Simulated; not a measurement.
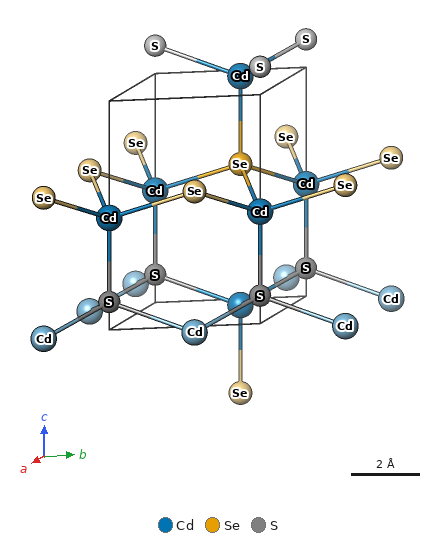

Fig. 1: The structure (ball-and-stick view of the cell of the calculation, seen slightly off an axis; neighbours outside the cell are drawn fainter).

# Run report: Cd2SeS, single-point calculation

System: Cd2SeS (P3m1, 4 atoms in the cell).
Method: DFT PBE, scalar-relativistic, plane waves, PAW, no spin polarisation.

The structure derives from a Materials Project entry. Figures and captions count atoms from 1; the log counts them from 0 in places.

**The input**
```yaml
crystal:
  lattice:
    - [4.5542479465, 0.0, 0.0]
    - [-2.2771239733, 3.9440944168, 0.0]
    - [0.0, 0.0, 6.8623408059]
  atoms:
    - { symbol: Cd, position: [0.0, 0.0, 0.4891501312] }
    - { symbol: Cd, position: [0.3333333333, 0.6666666667, 0.0104637576] }
    - { symbol: Se, position: [0.3333333333, 0.6666666667, 0.6263678731] }
    - { symbol: S, position: [0.0, 0.0, 0.122017238] }
basis:
  ecutwfc: 420
kpoints:
  mp_grid: { grid: [9, 9, 4] }
hamiltonian:
  xc: pbe
  pseudopotentials: { kind: paw }
scf:
  occupations: { method: gaussian, width: 0.05 }
output:
  forces: true
  stress: true
  eigenvalues: true
  write_density: true
  write_potential: true
  elf: true
  volumetric_format: npy
```

Run on 1 thread of Arm Neoverse N1, 98 GiB of memory available, shared host.

Launched with:
```bash
dft run input.yaml --threads 1 --pin off --max-ram 2048MiB --backend cpu --events-out ev --progress --plain --runs-dir out
```

**Log**
```
Engine: dft, aarch64-unknown-linux-gnu
Pseudopotentials: kind: paw
Pseudopotential: Cd, paw, valence charge 20, recommended cutoff 420 eV (normal), Cd.paw
Pseudopotential: Se, paw, valence charge 16, recommended cutoff 420 eV (normal), Se.paw
Pseudopotential: S, paw, valence charge 6, recommended cutoff 420 eV (normal), S.paw
Functional definition: PBE
  parameter kappa = 0.804
  parameter beta = 0.06672455060314922
  exchange = pbe_x(kappa = kappa, mu = beta*pi^2/3)
  correlation = pbe_c(beta = beta)
Crystal: 4 atoms, lattice volume = 123.264 Å³
Basis set: ecut = 420 eV, 2441 PW (Γ), exchange–correlation on 64×64×96 points (8 copies of the dense FFT grid, shifted against one another)
Bands: 38, of which v1, the nominal top of the filled ones, is band 31 counted from 1 (30 counted from 0)
Symmetry: 6 space group operations
Space group: P3m1 (ITA 156), of the structure as read, at distance tolerance 5.0e-5 Å
k-points: 43 of 324 (time reversal used)
Non-local potential: Cd, projectors of the file, l = 0: 3, l = 1: 2, l = 2: 2, l = 3: 1
Non-local potential: Se, projectors of the file, l = 0: 2, l = 1: 2, l = 2: 3, l = 3: 1
Non-local potential: S, projectors of the file, l = 0: 2, l = 1: 2, l = 2: 2
PAW form: soft (Blöchl's): semilocal exchange-correlation on the pseudo side does not see the compensation charge
PAW one-centre angular grid: Cd, 590 points (default); XC on 64 Gauss nodes
PAW one-centre angular grid: Se, 590 points (default); XC on 64 Gauss nodes
PAW one-centre angular grid: S, 110 points (default); XC on 64 Gauss nodes
Initial density: superposition of atomic densities (neutral atoms: chi_scale 0, normalization atom), corrected by the library's trained network
Initial wavefunctions: pseudopotential atomic-orbital guess
Functional: x = pbe(κ = 0.804, μ = 0.2195149727645171), c = pbe(β = 0.06672455060314922)
SCF iter   1: F=—  HF=-22882.339340 eV  |F-HF|=—  |Δ(HF+E_count)|=         —  Δρ=1.00e-3  dr2=2.88e-3  ethr=1.77e-3  ⟨swp⟩=6.6  Hψ=6347  notcnv=0  defer=15
preconditioner: auto → Resta (q_TF=auto, 2.433 Å⁻¹)  ε∞=4.1  [insulator: Δε(μ)=0.548 eV  Ē_g=11.331 eV  σ=0.050 eV  W_gap=1.00  n_scr=34 (ndim 8)  ℏωp=20.1 eV  f_vac=0.208  D(μ)=0.00/eV (n_scr^D=0)  ε∞_Penn≈4.1]
SCF iter   2: F=—  HF=-22882.340052 eV  |F-HF|=—  |Δ(HF+E_count)|=   7.12e-4  Δρ=4.96e-4  dr2=6.34e-4  ethr=4.64e-6  ⟨swp⟩=2.0  Hψ=2752  notcnv=0  defer=27
SCF iter   3: F=—  HF=-22882.340116 eV  |F-HF|=—  |Δ(HF+E_count)|=   6.33e-5  Δρ=1.62e-4  dr2=4.77e-5  ethr=1.02e-6  ⟨swp⟩=2.0  Hψ=2515  notcnv=0  defer=27
SCF iter   4: F=—  HF=-22882.340142 eV  |F-HF|=—  |Δ(HF+E_count)|=   2.59e-5  Δρ=8.75e-5  dr2=1.35e-5  ethr=7.70e-8  ⟨swp⟩=2.0  Hψ=2517  notcnv=0  defer=27
SCF iter   5: F=—  HF=-22882.340166 eV  |F-HF|=—  |Δ(HF+E_count)|=   2.42e-5  Δρ=3.35e-5  dr2=2.40e-6  ethr=2.18e-8  ⟨swp⟩=2.0  Hψ=2298  notcnv=0  defer=27
SCF iter   6: F=—  HF=-22882.340168 eV  |F-HF|=—  |Δ(HF+E_count)|=   2.12e-6  Δρ=1.14e-5  dr2=2.15e-7  ethr=3.87e-9  ⟨swp⟩=2.0  Hψ=2517  notcnv=0  defer=27
SCF iter   7: F=-22882.340168 eV  HF=-22882.340168 eV  |F-HF|=3.24e-8  |Δ(HF+E_count)|=   3.88e-7  Δρ=4.59e-6  dr2=3.44e-8  ethr=1.61e-10  ⟨swp⟩=12.3  Hψ=11139  notcnv=0
SCF 1 converged in 7 iterations: F = -22882.340168 eV  dr2 = 3.44e-8
  greatest PAW one-centre occupation: 1.000 electrons in one spin orbital (limit 2), on the Cd atom at site 0 (counted from 0), in its partial waves of l = 0
```

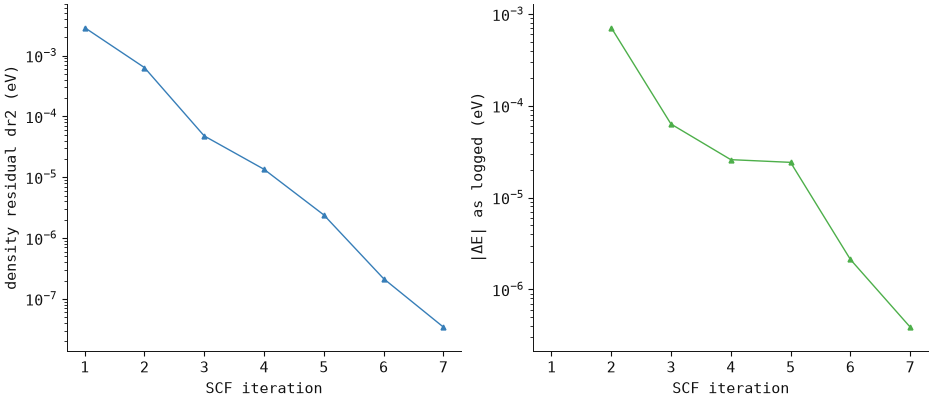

Fig. 2: Convergence of the self-consistent field: density residual dr2 and size of the energy change against the SCF iteration. The residual falls at every step.

```
SCF converged after 7 iterations
Free energy (F): -22882.340168 eV
Harris-Foulkes:  -22882.340168 eV  (|F-HF|=3.24e-8)
Internal energy: -22882.340168 eV  (E = F + TS)
E sigma→0 (E₀):  -22882.340168 eV
Fermi energy:    5.546722 eV
--- Per-component energies (eV) ---
  E_band       = -1502.028686
  E_kinetic    = 1229.867689
  E_local      = -11166.155064  (includes V_loc(G=0)·N_el)
  E_nonlocal   = -499.521168
  E_hartree    = 5213.580549
  E_xc         = -551.773695
  E_vxc        = -624.685558  (∫ρ·V_xc dr)
  E_paw        = -10679.536311  (= ΣΔE_a)
  E_vpaw       = -868.708508  (= ΣTr[D̂ρ^β])
  E_aug_tail   = -0.000542  (compensation charges beyond the density's cutoff)
  E_ewald      = -6428.801627
  E_smearing   = -0.000000  (= −TS)
  E_closure    = 0.000000  (closes the sum)
  Σ components = -22882.340168   (vs F -22882.340168, Δ=0.00e0)
--- Forces (eV/Å), atoms counted from 1 ---
  atom   1  Cd    -0.00000000    -0.00000000     0.40525553
  atom   2  Cd     0.00000000     0.00000000     0.29988166
  atom   3  Se     0.00000000    -0.00000000    -0.40704355
  atom   4  S     -0.00000000    -0.00000000    -0.29810568
  max |Σ_I F_I| component: 1.20e-5 eV/Å
--- Stress (GPa, compression-positive) ---
       -5.069033       0.000000       0.000000
        0.000000      -5.069033      -0.000000
        0.000000      -0.000000      -0.194038
  P = ⅓ Tr σ = -3.4440 GPa (-34.440 kbar)
--- Band table (eV; the first three rows and the last of 43) ---
  k-point 0: bands = ["-96.1196", "-96.0102", "-57.1969", "-57.1849", "-57.1849", "-57.0843", "-57.0843", "-57.0673", "-41.0101", "-41.0044", "-41.0044", "-40.9942", "-40.9942", "-6.5135", "-6.1538", "-2.2543", "-2.2045", "-2.2045", "-2.0901", "-2.0901", "-2.0102", "-2.0102", "-1.8967", "-1.8967", "-1.6672", "1.6177", "4.3961", "4.3961", "5.1885", "5.2591", "5.2591", "5.8314", "7.2574", "11.0860", "11.0860", "12.2314", "12.2314", "12.3825"]
  k-point 1: bands = ["-96.1196", "-96.0102", "-57.1969", "-57.1849", "-57.1849", "-57.0843", "-57.0843", "-57.0673", "-41.0101", "-41.0044", "-41.0044", "-40.9942", "-40.9942", "-6.4669", "-6.1941", "-2.2213", "-2.2019", "-2.2019", "-2.1030", "-2.1030", "-1.9993", "-1.9993", "-1.8982", "-1.8982", "-1.8244", "2.0468", "4.1995", "4.4757", "4.4757", "5.1676", "5.1676", "6.7828", "7.4022", "11.1501", "11.1501", "11.5682", "11.9266", "11.9266"]
  k-point 2: bands = ["-96.1196", "-96.0102", "-57.1969", "-57.1849", "-57.1849", "-57.0843", "-57.0843", "-57.0673", "-41.0101", "-41.0044", "-41.0044", "-40.9942", "-40.9942", "-6.3956", "-6.2591", "-2.1985", "-2.1985", "-2.1305", "-2.1156", "-2.1156", "-2.0265", "-1.9889", "-1.9889", "-1.9005", "-1.9005", "2.9581", "3.1035", "4.5847", "4.5847", "5.0466", "5.0466", "7.3612", "7.6132", "11.0212", "11.3881", "11.3881", "11.4817", "11.4817"]
  k-point 42: bands = ["-96.1196", "-96.0102", "-57.1969", "-57.1849", "-57.1849", "-57.0843", "-57.0843", "-57.0673", "-41.0101", "-41.0044", "-41.0044", "-40.9942", "-40.9942", "-6.2193", "-6.1003", "-2.1822", "-2.1258", "-2.1205", "-2.0314", "-2.0202", "-2.0044", "-1.9366", "-1.9131", "-1.6445", "-1.6416", "1.7605", "1.8680", "3.2987", "3.5697", "4.4371", "4.6206", "9.1231", "9.1741", "10.5877", "11.0127", "11.3053", "11.4787", "13.3686"]
```

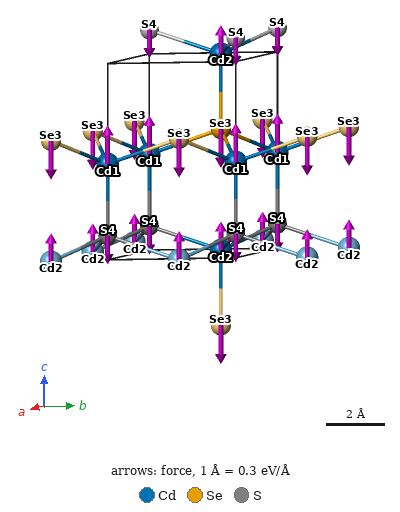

Fig. 3: Forces on the atoms as pink arrows (ball-and-stick view of the cell of the calculation, seen at an oblique angle; neighbours outside the cell are drawn fainter; atoms are numbered from 1 in the order of the input). The largest act on Se3 (0.41 eV/Å); Cd1 (0.41 eV/Å); Cd2 (0.30 eV/Å); S4 (0.30 eV/Å). The geometry is not a stationary point of this energy.

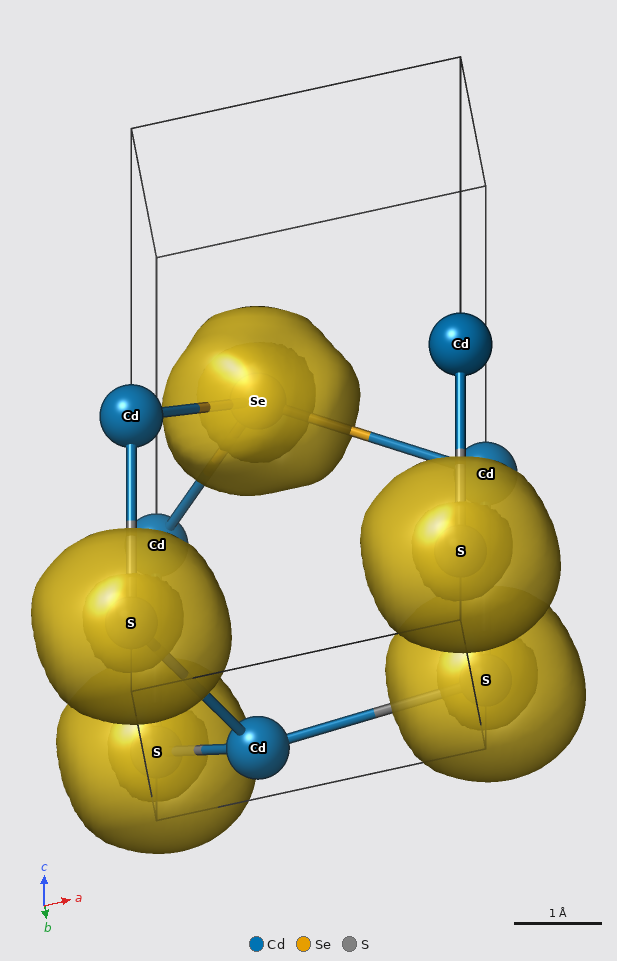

Fig. 4: Isosurface of the electron localisation function at 0.75 (yellow), seen at an oblique angle. Core shells and regions of very low density are left out. Sticks mark near contacts. The outline is the cell set on symmetry axes. Profiles from the grid: Cd–S (2.52 Å): the ELF is about 0.35 at the midpoint. Cd–Se (2.64 Å): the ELF is about 0.40 at the midpoint. In a PAW calculation such maps are meaningful between the atoms, not at the nuclei.

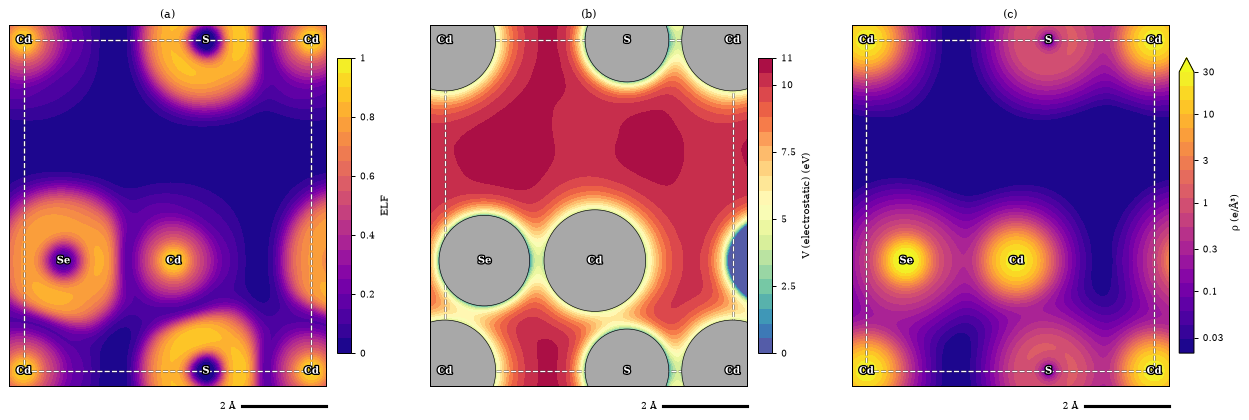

Fig. 5: (a) electron localisation function; (b) electrostatic potential energy of an electron; (c) valence electron density on the (110) plane of the conventional cell. Grey discs, where drawn, cover atomic cores. Cd–S (2.52 Å): ρ at the midpoint is about 0.43 e/Å³; the ELF is about 0.35 at the midpoint. Cd–Se (2.64 Å): the density is about 0.39 e/Å³ at the midpoint; the ELF is about 0.40 at the midpoint. Cd–S (2.74 Å): ρ is about 0.29 e/Å³ halfway; the ELF peaks at about 0.90 in the valence shell of S, 0.8 Å from its nucleus, and drops to about 0.15 between the two atoms. Cd–Se (2.79 Å): the density is about 0.3 e/Å³ at the midpoint; the ELF peaks at about 0.85 in the valence shell of Se, 0.9 Å from its nucleus, and drops to about 0.15 between the two atoms. Away from the nuclei the density in this plane falls to 0.004 e/Å³ at its lowest. The strong features right at Cd lie inside the PAW spheres (semicore, d or f shells) and say nothing about bonding. Outside the cores the potential energy rises away from the atoms and is highest about 2.7 Å from the nearest atoms; outside the discs it spans about 10 eV, and its zero is arbitrary.

**Results in brief**

- outcome: converged
- space group (tolerance 0.01 Å): P3m1 (156)
- electrons treated: 62
- free energy: −22882.3402 eV
- Fermi energy: 5.547 eV
- gap on the k-point mesh: 0.57 eV
- pressure: −3.44 GPa
- largest force (length of the vector): 0.407 eV/Å
- wall time: 43 s
- peak memory: 0.42 GiB
